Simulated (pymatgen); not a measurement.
# Be₁₂V seen with X-rays and with neutrons

Be₁₂V, tetragonal, space group I4/mmm (No. 139), with a = 7.220 Å and c = 4.145 Å (computed by DFT). Both patterns were computed from this one structure by kinematic theory, for Ag Kα radiation (0.5609 Å) and neutrons of 1.5402 Å (nuclear scattering alone). The axis d doesn’t depend on the wavelength, so lines of the same planes stand at the same place.

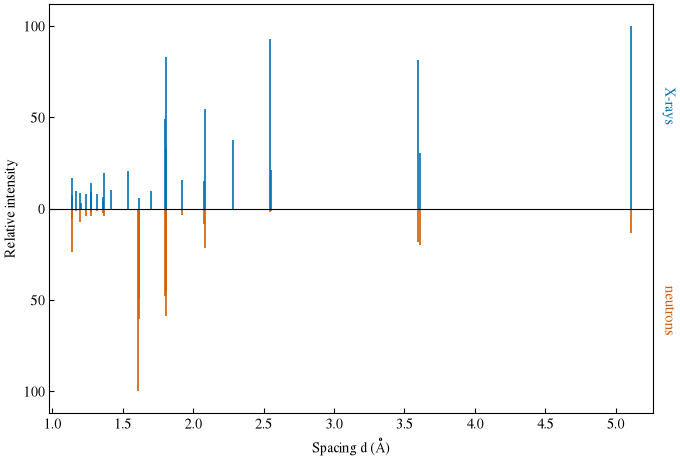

In the range that both cover, (110) (d = 5.106 Å) is the strongest line with X-rays and (222) (d = 1.609 Å) with neutrons. (411) goes from 6 % with X-rays to 49 % with neutrons. (211) goes from 93 % with X-rays to 2 % with neutrons. X-rays scatter from electrons, so V with 23 of them outweighs Be with 4, and the atoms' scattering falls off towards small d. Neutrons scatter from nuclei, without such a fall-off, and with scattering lengths that have nothing to do with the number of electrons: −0.4 fm for V and 7.8 fm for Be. The negative sign of V means a phase opposite to that of the other nuclei. The X-ray pattern was computed with B factors of 0.5 to 0.7 Å², the neutron pattern with B factors of 0.5 to 0.8 Å². Both patterns are scaled to their strongest line in the range shown, and some weak lines are left out. The run says nothing on whether this crystal structure is the stable one.

Measured cost of the runs behind these results (pymatgen, Be12V), all on 1 thread of Arm Neoverse V2, shared host:

| run | wall time |
| --- | --- |
| X-ray powder pattern | 1.2 s |
| neutron powder pattern | 1.4 s |
